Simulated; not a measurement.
# Which phonons couple to the electrons of Pd

Palladium (Pd, space group Fm3̄m, No. 225), with a = 3.945 Å. Computed with PBE: phonons by linear response on 6 × 6 × 6 wavevectors and couplings interpolated to a 24 × 24 × 24 mesh, at the computed lattice constants.

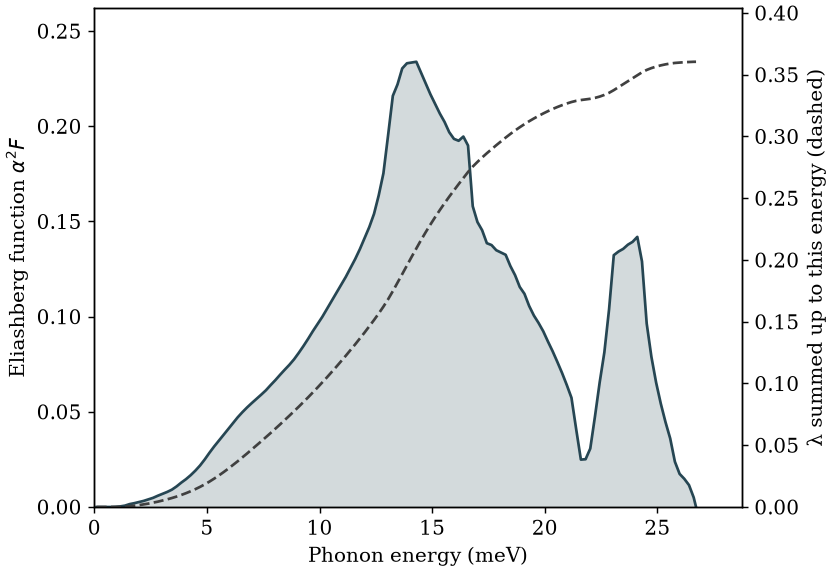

α²F counts the phonons at each energy, weighted by how strongly they scatter electrons at the Fermi level; λ is twice the integral of α²F(ω)/ω. The dashed line ends at λ = 0.36. Half of it comes from phonons under 13.4 meV. The logarithmic mean of the phonon energies, weighted by the coupling, is 12.1 meV. The density of states at the Fermi level is 1.38 per eV, spin and cell. Halving the mesh of the coupling within this run changes λ by 6 %, so it is settled no better than that.

Measured cost: 13 min on 4 threads of Arm Neoverse V2, shared host (DFPT phonons and electron-phonon coupling, PBE, Pd, 1 atom, k-mesh 18×18×18, cutoff 420 eV, q-mesh 6×6×6, dense mesh 24×24×24).
